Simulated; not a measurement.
# Relaxation around Zr on the Mg site in MgF₂

Zr on the Mg site in MgF₂, a crystal with space group P4₂/mnm: charge state +1, in a supercell of 72 atoms whose total spin moment was set to 1 μB. The atoms were relaxed with PBEsol.

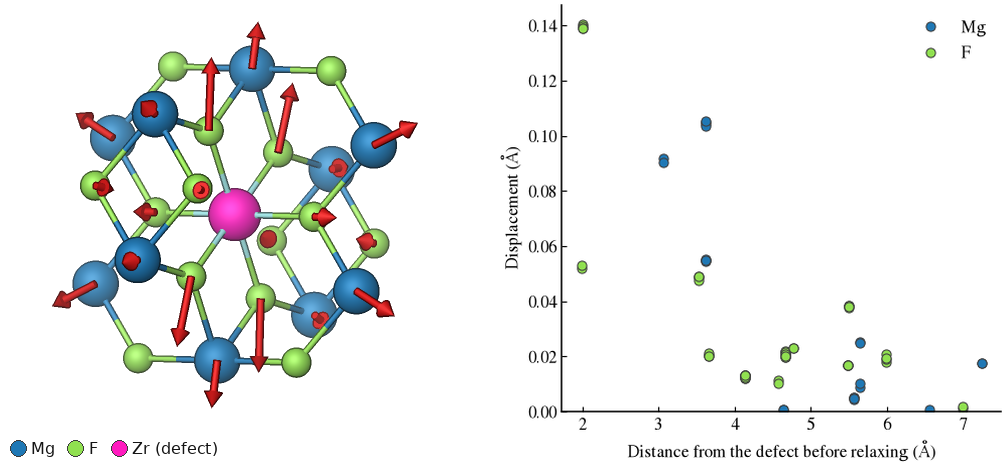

Left: the surroundings of the defect before relaxing, with arrows 11 times as long as the displacements. Right: how far each other atom moves.

The nearest neighbours of the Zr atom are six F. Their distance from it grows from 2.00 to 2.10 Å on average. They don't all do so alike: afterwards they lie between 2.04 and 2.12 Å away. The largest displacement of another atom is 0.14 Å; beyond 4.6 Å, half the shortest distance between a defect and its periodic image, no atom moves by more than 0.04 Å.

The run (relaxation of atoms, PBEsol, spin-polarised, Mg23ZrF48, 72 atoms, charge +1, k-mesh 1×1×1, cutoff 420 eV) took 2.4 min on 4 threads of Arm Neoverse V1, shared host.
